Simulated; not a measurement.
# The crystal structure of In₆WO₁₂

In₆WO₁₂ (space group R3̄, No. 148), a = 9.520 Å and c = 8.949 Å. The picture shows the structure after relaxing cell and atoms with PBEsol.

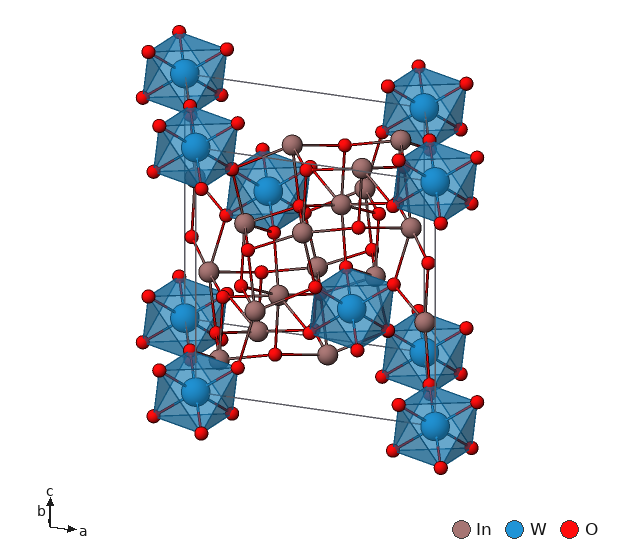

The W atoms sit inside the shaded polyhedra. The frame is the conventional cell. Atoms beyond the cell are drawn where they complete the neighbours of those inside.

Each In has six O neighbours, 2.08–2.29 Å away. Each W has six O neighbours, 1.93 Å away, at the corners of an octahedron. No two WO₆ octahedra have an atom in common. Taken together, the bonds run through the whole crystal in three dimensions.

The conventional cell holds 3 formula units in 702.4 Å³, which makes a density of 7.55 g/cm³. The run says nothing on whether this crystal structure is the stable one.

Cost of the run (cell relaxation, PBEsol, In6WO12, 19 atoms, k-mesh 5×5×5, cutoff 420 eV): 46 s of wall time on 4 threads of Arm Neoverse V1, shared host.
